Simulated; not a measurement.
**Single-point calculation of NaCuO2**

- system: NaCuO2 (4 atoms in the cell)
- method: DFT, PBE, plane waves, PAW, Ueff = 4 eV on Cu d, spin-polarised

The structure derives from an entry of the Crystallography Open Database. Figures and captions count atoms from 1; the log counts them from 0 in places.

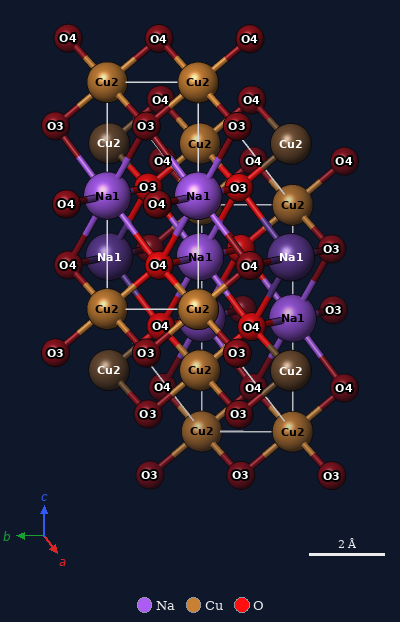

The structure (ball-and-stick view of the cell 2 times as large as that of the calculation, set on its symmetry axes, seen at an oblique angle; neighbours outside the cell are drawn fainter; atoms are numbered from 1 in the order of the input). An atom can appear more than once, as a periodic image.

## The input
```yaml
crystal:
  lattice:
    - [3.182781203584, -1.382515248506, -0.01768760515221]
    - [3.182781203584, 1.382515248506, -0.01768760515221]
    - [-3.156453284118, 0.0, 5.221628239468]
  atoms:
    - { symbol: Na, position: [0.5, 0.5, 0.5] }
    - { symbol: Cu, position: [-1.36505268263e-19, -1.36505268263e-19, -1.880790961316e-37], spin: 2.0 }
    - { symbol: O, position: [0.6624017870218, 0.6624017870218, 0.2295772225913] }
    - { symbol: O, position: [0.3375982129782, 0.3375982129782, 0.7704227774087] }
basis:
  ecutwfc: 420
  ecutrho_ratio: 4
kpoints:
  mp_grid: { grid: [12, 12, 5] }
hamiltonian:
  xc: pbe
  hubbard: { sites: [{ species: Cu, l: d, u_eff: 4.0 }] }
scf:
  occupations: { method: gaussian, width: 0.05 }
output:
  forces: true
  stress: true
magnetization:
  spin_polarized: true
```

Launched with:
```bash
dft run input.yaml --threads 4 --pin off --max-ram 8192MiB --backend cpu --events-out ev --progress --plain --runs-dir out
```

## Log
```
Na: projections on atomic orbitals take those of the free atom [He] 2s2 2p6 3s1, of charge +0.00 (hamiltonian.pseudopotentials.projection_atoms); the dataset's partial waves leave at most 1.8e-8 of an orbital's norm unspanned inside its sphere
Cu: projections on atomic orbitals take those of the free atom [Ne] 3s2 3p6 3d10 4s1, of charge +0.00 (hamiltonian.pseudopotentials.projection_atoms); the dataset's partial waves leave at most 2.0e-6 of an orbital's norm unspanned inside its sphere
O: projections on atomic orbitals take those of the free atom [He] 2s2 2p4, of charge +0.00 (hamiltonian.pseudopotentials.projection_atoms); the dataset's partial waves leave at most 1.9e-8 of an orbital's norm unspanned inside its sphere
Engine: dft, aarch64-unknown-linux-gnu
Pseudopotentials: kind: paw
Pseudopotential: Na, paw, valence charge 9, recommended cutoff 420 eV (normal), Na.paw
Pseudopotential: Cu, paw, valence charge 19, recommended cutoff 420 eV (normal), Cu.paw
Pseudopotential: O, paw, valence charge 6, recommended cutoff 420 eV (normal), O.paw
Functional definition: PBE
  parameter kappa = 0.804
  parameter beta = 0.06672455060314922
  exchange = pbe_x(kappa = kappa, mu = beta*pi^2/3)
  correlation = pbe_c(beta = beta)
Crystal: 4 atoms, lattice volume = 45.798 Å³
Basis set: ecut = 420 eV, 891 PW (Γ), exchange–correlation on 48×48×90 points (8 copies of the dense FFT grid, shifted against one another)
Bands: 26, of which v1, the nominal top of the filled ones, is band 20 counted from 1 (19 counted from 0)
Symmetry: 4 space group operations
Space group: C2/m (ITA 12), of the structure as read, at distance tolerance 3.6e-5 Å
Magnetic group: BNS 12.58 (UNI 65), of the structure as read, at distance tolerance 3.6e-5 Å
k-points: 199 of 720
Non-local potential: Na, projectors of the file, l = 0: 3, l = 1: 2, l = 2: 1
Non-local potential: Cu, projectors of the file, l = 0: 3, l = 1: 2, l = 2: 3, l = 3: 1
Non-local potential: O, projectors of the file, l = 0: 2, l = 1: 2, l = 2: 1
PAW form: soft (Blöchl's): semilocal exchange-correlation on the pseudo side does not see the compensation charge
PAW one-centre angular grid: Na, 110 points (default); XC on 64 Gauss nodes
PAW one-centre angular grid: Cu, 590 points (default); XC on 64 Gauss nodes
PAW one-centre angular grid: O, 110 points (default); XC on 64 Gauss nodes
Initial density: superposition of atomic densities (chi_scale 0.1, normalization cell, long waves kept (reshape's long-wave potential 0.04 eV rms))
Starting moments: Σ|m| = 2 μB on 1 of 4 sites
Initial wavefunctions: pseudopotential atomic-orbital guess
Functional: x = pbe(κ = 0.804, μ = 0.2195149727645171), c = pbe(β = 0.06672455060314922)
SCF iter   1: F=—  HF=-9243.862590 eV  |F-HF|=—  |Δ(HF+E_count)|=         —  Δρ=1.41e-1 (↑1.41e-1 ↓1.15e-1)  dr2=2.62e0  dr2_m=6.09e0  M=0.092 μB ∫|m|=0.528 μB  β_m=0.30  ethr=3.10e-3  ⟨swp⟩=5.4  Hψ=41235  notcnv=0
preconditioner: auto → Kerker (q_TF=auto, 2.667 Å⁻¹)  [metal: Δε(μ)=0.008 eV  Ē_g=18.021 eV  σ=0.050 eV  W_gap=0.09  n_scr=18 (ndim 8)  ℏωp=30.1 eV  f_vac=0.000  D(μ)=1.60/eV (n_scr^D=10)]
spin=Collinear: Kerker preconditioning applied to the charge; magnetization (m = ρ↑ − ρ↓) channel mixes plain (no charge-response kernel on spin).
SCF iter   2: F=—  HF=-9244.179022 eV  |F-HF|=—  |Δ(HF+E_count)|=   3.16e-1  Δρ=1.05e-1 (↑1.05e-1 ↓8.55e-2)  dr2=1.64e0  dr2_m=3.42e0  M=0.012 μB ∫|m|=0.480 μB  β_m=0.30  ethr=3.10e-3  ⟨swp⟩=2.0  Hψ=15277  notcnv=0  defer=623
SCF iter   3: F=—  HF=-9244.154516 eV  |F-HF|=—  |Δ(HF+E_count)|=   2.45e-2  Δρ=6.63e-2 (↑6.57e-2 ↓6.63e-2)  dr2=2.95e-1  dr2_m=1.79e0  M=0.013 μB ∫|m|=0.425 μB  β_m=0.30  ethr=3.10e-3  ⟨swp⟩=2.7  Hψ=18215  notcnv=0  defer=623
SCF iter   4: F=—  HF=-9244.217174 eV  |F-HF|=—  |Δ(HF+E_count)|=   6.27e-2  Δρ=5.36e-2 (↑5.36e-2 ↓4.41e-2)  dr2=2.06e-1  dr2_m=9.89e-1  M=0.000 μB ∫|m|=0.377 μB  β_m=0.30  ethr=7.38e-4  ⟨swp⟩=2.4  Hψ=19574  notcnv=0  defer=619
SCF iter   5: F=—  HF=-9244.241586 eV  |F-HF|=—  |Δ(HF+E_count)|=   2.44e-2  Δρ=4.09e-2 (↑3.30e-2 ↓4.09e-2)  dr2=6.02e-2  dr2_m=5.54e-1  M=0.000 μB ∫|m|=0.323 μB  β_m=0.30  ethr=5.15e-4  ⟨swp⟩=2.4  Hψ=13739  notcnv=0  defer=619
SCF iter   6: F=—  HF=-9244.303463 eV  |F-HF|=—  |Δ(HF+E_count)|=   6.19e-2  Δρ=3.48e-2 (↑2.13e-2 ↓3.48e-2)  dr2=8.60e-2  dr2_m=3.16e-1  M=0.000 μB ∫|m|=0.278 μB  β_m=0.30  ethr=1.51e-4  ⟨swp⟩=2.1  Hψ=15362  notcnv=0  defer=618
SCF iter   7: F=—  HF=-9244.332506 eV  |F-HF|=—  |Δ(HF+E_count)|=   2.90e-2  Δρ=2.42e-2 (↑1.77e-2 ↓2.42e-2)  dr2=2.07e-2  dr2_m=1.82e-1  M=0.000 μB ∫|m|=0.243 μB  β_m=0.30  ethr=1.51e-4  ⟨swp⟩=2.0  Hψ=15473  notcnv=0  defer=618
SCF iter   8: F=—  HF=-9244.341628 eV  |F-HF|=—  |Δ(HF+E_count)|=   9.12e-3  Δρ=1.63e-2 (↑1.63e-2 ↓1.55e-2)  dr2=2.09e-3  dr2_m=1.06e-1  M=0.000 μB ∫|m|=0.215 μB  β_m=0.30  ethr=5.17e-5  ⟨swp⟩=2.4  Hψ=13877  notcnv=0  defer=618
Mixer restart at iter 8: flushing history
spin-set hold released at iteration 8 (site moments contracting): the magnetisation degrees of freedom join the quasi-Newton model from the next iteration; the mixer history was flushed
SCF iter   9: F=—  HF=-9244.351630 eV  |F-HF|=—  |Δ(HF+E_count)|=   1.00e-2  Δρ=1.28e-2 (↑1.28e-2 ↓1.19e-2)  dr2=1.63e-3  dr2_m=6.34e-2  M=0.000 μB ∫|m|=0.191 μB  β_m=0.63  ethr=5.23e-6  ⟨swp⟩=2.0  Hψ=14377  notcnv=0  defer=618
SCF iter  10: F=—  HF=-9244.370953 eV  |F-HF|=—  |Δ(HF+E_count)|=   1.93e-2  Δρ=2.81e-3 (↑2.81e-3 ↓1.19e-3)  dr2=2.35e-3  dr2_m=1.45e-3  M=0.000 μB ∫|m|=0.086 μB  β_m=0.82  ethr=4.08e-6  ⟨swp⟩=2.0  Hψ=19699  notcnv=0  defer=620
SCF iter  11: F=—  HF=-9244.374997 eV  |F-HF|=—  |Δ(HF+E_count)|=   4.04e-3  Δρ=4.19e-3 (↑2.46e-3 ↓4.19e-3)  dr2=1.16e-2  dr2_m=3.94e-4  M=0.000 μB ∫|m|=0.043 μB  β_m=0.61  ethr=4.08e-6  ⟨swp⟩=2.0  Hψ=22143  notcnv=0  defer=619  recentre
SCF iter  12: F=—  HF=-9244.373091 eV  |F-HF|=—  |Δ(HF+E_count)|=   1.91e-3  Δρ=9.31e-4 (↑5.34e-4 ↓9.31e-4)  dr2=1.77e-4  dr2_m=2.01e-4  M=0.000 μB ∫|m|=0.035 μB  β_m=0.80  ethr=4.08e-6  ⟨swp⟩=2.0  Hψ=19162  notcnv=0  defer=620
SCF iter  13: F=—  HF=-9244.373742 eV  |F-HF|=—  |Δ(HF+E_count)|=   6.51e-4  Δρ=1.04e-3 (↑6.35e-4 ↓1.04e-3)  dr2=7.96e-4  dr2_m=2.52e-5  M=0.000 μB ∫|m|=0.011 μB  β_m=0.90  ethr=4.43e-7  ⟨swp⟩=2.0  Hψ=16949  notcnv=0  defer=620
SCF iter  14: F=—  HF=-9244.373654 eV  |F-HF|=—  |Δ(HF+E_count)|=   8.77e-5  Δρ=1.83e-4 (↑1.83e-4 ↓1.24e-4)  dr2=3.03e-5  dr2_m=4.89e-7  M=0.000 μB ∫|m|=0.002 μB  β_m=0.95  ethr=4.43e-7  ⟨swp⟩=2.0  Hψ=15695  notcnv=0  defer=620
SCF iter  15: F=—  HF=-9244.373666 eV  |F-HF|=—  |Δ(HF+E_count)|=   1.19e-5  Δρ=9.19e-5 (↑8.30e-5 ↓9.19e-5)  dr2=1.07e-5  dr2_m=2.70e-8  M=0.000 μB ∫|m|=0.000 μB  β_m=0.91  ethr=7.57e-8  ⟨swp⟩=1.7  Hψ=11153  notcnv=0  defer=620
SCF iter  16: F=—  HF=-9244.373664 eV  |F-HF|=—  |Δ(HF+E_count)|=   1.50e-6  Δρ=3.23e-5 (↑1.41e-5 ↓3.23e-5)  dr2=1.67e-6  dr2_m=6.29e-8  M=0.000 μB ∫|m|=0.000 μB  β_m=0.95  ethr=2.68e-8  ⟨swp⟩=2.2  Hψ=12247  notcnv=0  defer=620
SCF iter  17: F=—  HF=-9244.373664 eV  |F-HF|=—  |Δ(HF+E_count)|=   2.70e-7  Δρ=5.64e-6 (↑5.62e-6 ↓5.64e-6)  dr2=1.51e-7  dr2_m=3.07e-9  M=0.000 μB ∫|m|=0.000 μB  β_m=0.98  ethr=4.17e-9  ⟨swp⟩=1.9  Hψ=11107  notcnv=0  defer=620
iter 18 did not close the SCF: its close was put off for a magnetic moment that had not settled (scf_convergence_deferred on its scf_iter line)
SCF iter  18: F=-9244.373664 eV  HF=-9244.373664 eV  |F-HF|=1.32e-9  |Δ(HF+E_count)|=   2.81e-8  Δρ=1.85e-6 (↑1.85e-6 ↓1.83e-6)  dr2=6.95e-9  dr2_m=2.41e-10  M=0.000 μB ∫|m|=0.000 μB  β_m=0.95  ethr=2.50e-10  ⟨swp⟩=3.8  Hψ=29541  notcnv=0
SCF iter  19: F=-9244.373664 eV  HF=-9244.373664 eV  |F-HF|=5.09e-10  |Δ(HF+E_count)|=  5.97e-10  Δρ=9.06e-7 (↑9.06e-7 ↓8.19e-7)  dr2=9.94e-10  dr2_m=2.47e-11  M=0.000 μB ∫|m|=0.000 μB  ethr=1.74e-11  ⟨swp⟩=1.3  Hψ=27636  notcnv=0
SCF 1 converged in 19 iterations: F = -9244.373664 eV  dr2 = 9.94e-10
  greatest PAW one-centre occupation: 1.000 electrons in one spin orbital (limit 2), on the Cu atom at site 1 (counted from 0), in its partial waves of l = 0
```

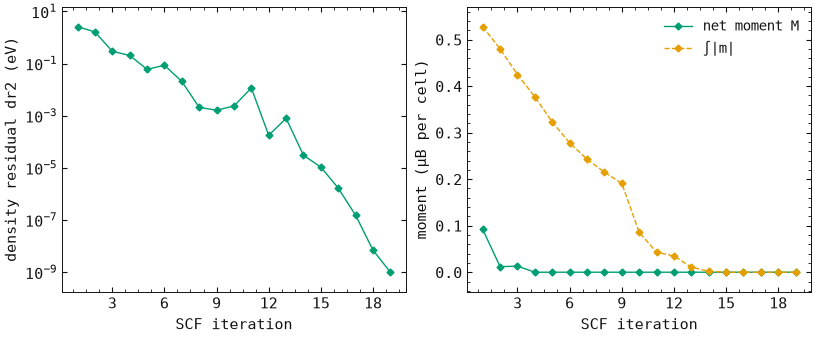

Convergence of the self-consistent field: density residual dr2 and magnetic moment against the SCF iteration. The residual falls unevenly and jumps up by a factor of two or more 2 times on the way down. The net moment stays at 0.0 μB per cell, and ∫|m| falls to zero.

```
WARN: the starting moments were not kept: the SCF closed with an absolute magnetisation of 7.6e-6 μB, where they sum to 2 μB in size (1 site). That is at most 0.1 of that sum. Measured as dr2_m measures the in/out step, that magnetisation stands 3.0e-11 eV from none, at or under the dr2_threshold of 1.0e-7 eV: it is no larger than a step whose dr2_m would equal this threshold. The system may hold no moment; this SCF shows only that its start led to no more than that. To try another start: raise the starting moments (crystal.atoms[].spin, magnetization.per_species, magnetization.initial_magnetization, or on a non-collinear deck that types none of these the spinor_matrix: blocks that start its atoms; where the total moment is fixed, keep their sum and leave initial_magnetization as it is; typed ones take the place of any that the run laid by itself, positive ones on a crystal's lanthanoids without a Hubbard term where scf.initial_density.shell_occupations: [] is typed) or, if the notice of its spin-set hold's release reads "site moments contracting" or "site moments show no strong build", lengthen the hold (scf.mixing.spin_hold: { on: { confirm: 4 } }). Each may lead to a state that holds a moment. A second SCF, from the converged charge density, with the starting moments and any scf.initial_density.shell_occupations laid on it anew, would have followed, and was not run: the deck does not ask for one (magnetization.retry_lost_moments is false, the default). To let it run, set magnetization.retry_lost_moments: true and run the deck again, where that key's refused combinations let it; where memory then withholds it, that run's warning says so.
SCF converged after 19 iterations
Magnetization: 0.0000 μB (20.0000 up, 20.0000 down)
Absolute magnetization: 0.0000 μB (∫|ρ↑−ρ↓|, with the PAW one-centre terms)
Spin contamination: 0.0000 ħ² per cell (⟨S²⟩ above its minimum at these occupations)
Per-site moments (μB) at R_I (Å): [(-4.677507805582441e-8, 0.9717653317327657), (1.639943958183325e-6, 0.7639841206666352), (-2.699669189083874e-7, 0.7639841206666352), (-2.699669188587612e-7, 0.7639841206666352)]
Free energy (F): -9244.373664 eV
Harris-Foulkes:  -9244.373664 eV  (|F-HF|=5.09e-10)
Internal energy: -9244.373664 eV  (E = F + TS)
E sigma→0 (E₀):  -9244.373664 eV
Fermi energy:    6.838859 eV
--- Per-component energies (eV) ---
  E_band       = -738.024940
  E_kinetic    = 767.040765
  E_local      = -7251.171903  (includes V_loc(G=0)·N_el)
  E_nonlocal   = 593.284725
  E_hartree    = 3033.752311
  E_xc         = -276.231640
  E_vxc        = -354.046701  (∫ρ·V_xc dr)
  E_hubbard    = 1.029419  (on-site DFT+U / exact-exchange correction)
  E_vhub       = -16.423678  (the Hubbard potential's part of the band-sum identity)
  E_paw        = -2232.049086  (= ΣΔE_a)
  E_vpaw       = -544.218525  (= ΣTr[D̂ρ^β])
  E_aug_tail   = 0.005022  (compensation charges beyond the density's cutoff)
  E_ewald      = -3880.033278
  E_smearing   = -0.000000  (= −TS)
  E_closure    = -0.000000  (closes the sum)
  Σ components = -9244.373664   (vs F -9244.373664, Δ=0.00e0)
--- Forces (eV/Å), atoms counted from 1 ---
  atom   1  Na     0.00000000     0.00000000     0.00000000
  atom   2  Cu     0.00000000     0.00000000     0.00000000
  atom   3  O      0.00337704     0.00000000    -0.00467485
  atom   4  O     -0.00337704     0.00000000     0.00467485
  max |Σ_I F_I| component: 4.34e-19 eV/Å
--- Stress (GPa, compression-positive) ---
        3.472372       0.000000      -0.040741
        0.000000       3.451419       0.000000
       -0.040741       0.000000       3.382336
  P = ⅓ Tr σ = 3.4354 GPa (34.354 kbar)
Occupation matrices written to [file]
```

## Summary

| quantity | value |
| --- | --- |
| outcome | converged |
| space group (tolerance 0.01 Å) | C2/m (12) |
| electrons treated | 40 |
| free energy | −9244.3737 eV |
| Fermi energy | 6.839 eV |
| net moment of the cell | 0.00 μB |
| integrated absolute moment | 0.00 μB |
| pressure | 3.44 GPa |
| largest force (length of the vector) | 0.006 eV/Å |
| hardware | 4 threads of Arm Neoverse V1, 24 GiB of memory available, shared host |
| wall time | 14 s (CPU time 52 s) |
| peak memory | 0.75 GiB |

Settings chosen away from the usual ones: scf.occupations.method = "gaussian", scf.occupations.width = 0.05, kpoints.mp_grid.grid = [12, 12, 5]. Warnings of the run: some starting moments were not kept.
